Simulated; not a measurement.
## Single-point calculation, with input and output: TiSi2

The run: single-point calculation of TiSi2 (P1, 6 atoms in the cell). Method and program: DFT PBE, scalar-relativistic, plane waves, PAW, no spin polarisation.

The structure derives from an entry of the Crystallography Open Database. Figures and captions count atoms from 1; the log counts them from 0 in places.

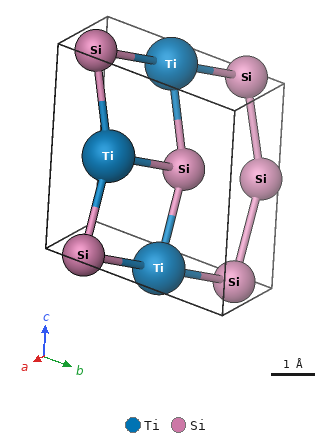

**Figure 1.** The structure as given in the input (ball-and-stick view of the cell of the calculation, seen slightly off an axis).

Results in brief:

| quantity | value |
| --- | --- |
| outcome | converged |
| space group (tolerance 0.01 Å) | P1 (1) |
| electrons treated | 40 |
| free energy | −7545.8535 eV |
| Fermi energy | 12.660 eV |
| gap on the k-point mesh | none (metallic) |
| pressure | 2.57 GPa |
| largest force (length of the vector) | 1.143 eV/Å |
| hardware | 2 threads of AMD EPYC (Zen 5), 32 GiB of memory available, shared host |
| wall time | 55 s (CPU time 1.8 min) |
| peak memory | 1.3 GiB |

Input:
```yaml
crystal:
  lattice:
    - [2.3865, 4.118, 0.0]
    - [2.3865, -4.118, 0.0]
    - [-2.3865, 0.0, -4.2615]
  atoms:
    - { symbol: Ti, position: [0.75, 0.25, 0.5] }
    - { symbol: Ti, position: [0.5, 0.5, 0.0] }
    - { symbol: Si, position: [0.0956000677, 0.9285518589, 0.5234406603] }
    - { symbol: Si, position: [0.417, 0.583, 0.5] }
    - { symbol: Si, position: [0.167, 0.833, 0.0] }
    - { symbol: Si, position: [0.833, 0.167, 0.0] }
basis:
  ecutwfc: 500
  fft_grid_basis: typed
kpoints:
  mp_grid: { grid: [10, 10, 10] }
hamiltonian:
  xc: pbe
  pseudopotentials: { kind: paw }
scf:
  occupations: { method: gaussian, width: 0.05 }
output:
  forces: true
  stress: true
  eigenvalues: true
  bader: true
  write_density: true
  volumetric_format: npy
```

Launch command:
```bash
dft run input.yaml --threads 2 --pin off --max-ram 4096MiB --backend cpu --events-out ev --progress --plain --runs-dir out
```

Log:
```
Engine: dft, x86_64-unknown-linux-gnu
Pseudopotentials: kind: paw
Pseudopotential: Ti, paw, valence charge 12, recommended cutoff 420 eV (normal), Ti.paw
Pseudopotential: Si, paw, valence charge 4, recommended cutoff 420 eV (normal), Si.paw
Functional definition: PBE
  parameter kappa = 0.804
  parameter beta = 0.06672455060314922
  exchange = pbe_x(kappa = kappa, mu = beta*pi^2/3)
  correlation = pbe_c(beta = beta)
Crystal: 6 atoms, lattice volume = 83.761 Å³
Basis set: ecut = 500 eV, 2129 PW (Γ), exchange–correlation on 72×72×72 points (8 copies of the dense FFT grid, shifted against one another)
Bands: 26, of which v1, the nominal top of the filled ones, is band 20 counted from 1 (19 counted from 0)
Symmetry: 1 space group operations
Space group: P1 (ITA 1), of the structure as read, at distance tolerance 4.4e-5 Å
k-points: 504 of 1000 (time reversal used)
Non-local potential: Ti, projectors of the file, l = 0: 3, l = 1: 2, l = 2: 3, l = 3: 1
Non-local potential: Si, projectors of the file, l = 0: 2, l = 1: 2, l = 2: 2
PAW form: soft (Blöchl's): semilocal exchange-correlation on the pseudo side does not see the compensation charge
PAW one-centre angular grid: Ti, 590 points (default); XC on 64 Gauss nodes
PAW one-centre angular grid: Si, 110 points (default); XC on 64 Gauss nodes
Initial density: superposition of atomic densities (neutral atoms: chi_scale 0, normalization atom), corrected by the library's trained network
Initial wavefunctions: pseudopotential atomic-orbital guess
Functional: x = pbe(κ = 0.804, μ = 0.2195149727645171), c = pbe(β = 0.06672455060314922)
SCF iter   1: F=—  HF=-7545.856272 eV  |F-HF|=—  |Δ(HF+E_count)|=         —  Δρ=4.17e-3  dr2=2.06e-2  ethr=1.77e-3  ⟨swp⟩=6.2  Hψ=66396  notcnv=0  defer=5
preconditioner: auto → Kerker (q_TF=auto, 2.412 Å⁻¹)  [metal: Δε(μ)=0.002 eV  Ē_g=6.387 eV  σ=0.050 eV  W_gap=0.02  n_scr=16 (ndim 8)  ℏωp=19.9 eV  f_vac=0.000  D(μ)=1.96/eV (n_scr^D=12)]
SCF iter   2: F=—  HF=-7545.854042 eV  |F-HF|=—  |Δ(HF+E_count)|=   2.23e-3  Δρ=2.05e-3  dr2=4.42e-3  ethr=5.16e-5  ⟨swp⟩=2.0  Hψ=19078  notcnv=0  defer=671
SCF iter   3: F=—  HF=-7545.853578 eV  |F-HF|=—  |Δ(HF+E_count)|=   4.64e-4  Δρ=5.47e-4  dr2=3.44e-4  ethr=1.11e-5  ⟨swp⟩=2.3  Hψ=16951  notcnv=0  defer=671
SCF iter   4: F=—  HF=-7545.853519 eV  |F-HF|=—  |Δ(HF+E_count)|=   5.98e-5  Δρ=1.03e-4  dr2=8.42e-6  ethr=8.60e-7  ⟨swp⟩=2.0  Hψ=17678  notcnv=0  defer=671
SCF iter   5: F=—  HF=-7545.853516 eV  |F-HF|=—  |Δ(HF+E_count)|=   3.07e-6  Δρ=1.88e-5  dr2=2.02e-7  ethr=2.11e-8  ⟨swp⟩=2.0  Hψ=17306  notcnv=0  defer=671
SCF iter   6: F=-7545.853516 eV  HF=-7545.853516 eV  |F-HF|=5.94e-9  |Δ(HF+E_count)|=   2.84e-8  Δρ=3.14e-6  dr2=8.60e-9  ethr=2.50e-10  ⟨swp⟩=8.5  Hψ=55524  notcnv=0
SCF 1 converged in 6 iterations: F = -7545.853516 eV  dr2 = 8.60e-9
  greatest PAW one-centre occupation: 0.999 electrons in one spin orbital (limit 2), on the Ti atom at site 0 (counted from 0), in its partial waves of l = 0
SCF converged after 6 iterations
Free energy (F): -7545.853516 eV
Harris-Foulkes:  -7545.853516 eV  (|F-HF|=5.94e-9)
Internal energy: -7545.850985 eV  (E = F + TS)
E sigma→0 (E₀):  -7545.852250 eV
Entropy (-TS):   -0.002530 eV (-0.422 meV/atom)
Fermi energy:    12.660065 eV
--- Per-component energies (eV) ---
  E_band       = -212.424832
  E_kinetic    = 720.485999
  E_local      = -2029.217106  (includes V_loc(G=0)·N_el)
  E_nonlocal   = 117.210723
  E_hartree    = 886.663877
  E_xc         = -423.815570
  E_vxc        = -441.947823  (∫ρ·V_xc dr)
  E_paw        = -4146.330104  (= ΣΔE_a)
  E_vpaw       = -352.280529  (= ΣTr[D̂ρ^β])
  E_aug_tail   = 0.000200  (compensation charges beyond the density's cutoff)
  E_ewald      = -2670.849004
  E_smearing   = -0.002530  (= −TS)
  E_closure    = 0.000000  (closes the sum)
  Σ components = -7545.853516   (vs F -7545.853516, Δ=0.00e0)
--- Forces (eV/Å), atoms counted from 1 ---
  atom   1  Ti     0.00446698     0.01255504    -0.07208235
  atom   2  Ti     0.37685677    -0.03407619    -0.64538911
  atom   3  Si    -0.20712642     0.18421159     1.10862732
  atom   4  Si    -0.01679601    -0.19132926     0.05085904
  atom   5  Si    -0.16802647    -0.17263286    -0.36988683
  atom   6  Si     0.01062224     0.20127124    -0.07213251
  max |Σ_I F_I| component: 4.43e-6 eV/Å
--- Stress (GPa, compression-positive) ---
        3.218518      -0.426494       0.024056
       -0.426495       1.758165       0.532932
        0.024056       0.532932       2.725215
  P = ⅓ Tr σ = 2.5673 GPa (25.673 kbar)
--- Band table (eV; the first three rows and the last of 504) ---
  k-point 0: bands = ["-43.5540", "-43.5241", "-19.9511", "-19.9328", "-19.8565", "-19.8403", "-19.8230", "-19.8181", "0.0759", "5.8254", "6.8790", "7.3755", "7.8274", "8.7961", "8.9047", "10.0414", "10.4151", "10.7406", "10.9524", "11.1546", "11.7454", "14.6926", "15.8702", "15.9464", "16.0149", "16.1398"]
  k-point 1: bands = ["-43.5533", "-43.5248", "-19.9484", "-19.9319", "-19.8608", "-19.8390", "-19.8266", "-19.8162", "0.1585", "5.3749", "6.9409", "7.2868", "8.4549", "8.6503", "8.8088", "9.8709", "10.6206", "10.8077", "10.9778", "11.1765", "11.6984", "14.5005", "15.8903", "15.9843", "16.0309", "16.1262"]
  k-point 2: bands = ["-43.5513", "-43.5267", "-19.9405", "-19.9292", "-19.8710", "-19.8372", "-19.8348", "-19.8130", "0.4035", "4.5258", "7.0660", "7.3881", "8.2549", "8.6102", "9.4367", "9.7030", "10.8975", "10.9413", "11.0398", "11.2450", "11.6163", "14.1662", "15.8728", "15.9136", "15.9580", "16.1555"]
  k-point 503: bands = ["-43.5427", "-43.5349", "-19.9693", "-19.9683", "-19.8536", "-19.8477", "-19.8021", "-19.8009", "3.5878", "3.7548", "3.8771", "4.0505", "7.9150", "7.9912", "11.3471", "11.3691", "11.4153", "11.4538", "12.0120", "12.0253", "13.5883", "13.6005", "14.9265", "14.9873", "15.7161", "15.7544"]
--- Bader charges: 6 sites ---
  site symbol  charge [e]  shift [e]
     0     Ti      1.1384     0.0058
     1     Ti      1.1350     0.0055
     2     Si     -0.5696     0.0023
     3     Si     -0.5697     0.0029
     4     Si     -0.5650     0.0032
     5     Si     -0.5690     0.0029
  estimated error of the sums over rays = 8.7e-4 e
```

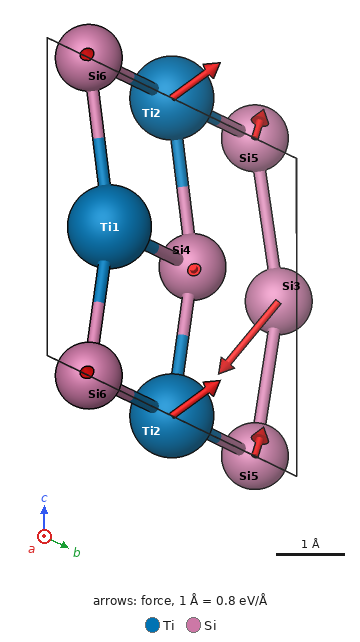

**Figure 2.** Forces on the atoms as red arrows (ball-and-stick view of the cell of the calculation, along the a axis; atoms are numbered from 1 in the order of the input); the smallest are left out. The largest act on Si3 (1.14 eV/Å); Ti2 (0.75 eV/Å); Si5 (0.44 eV/Å). The geometry is not a stationary point of this energy.

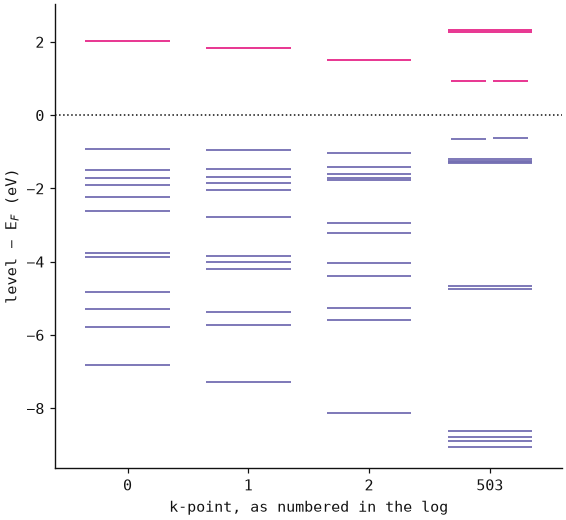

**Figure 3.** Kohn–Sham levels near the Fermi level (dotted) at the few k-points that the log prints; levels within 0.02 eV of each other stand side by side. The system is metallic on the full mesh.
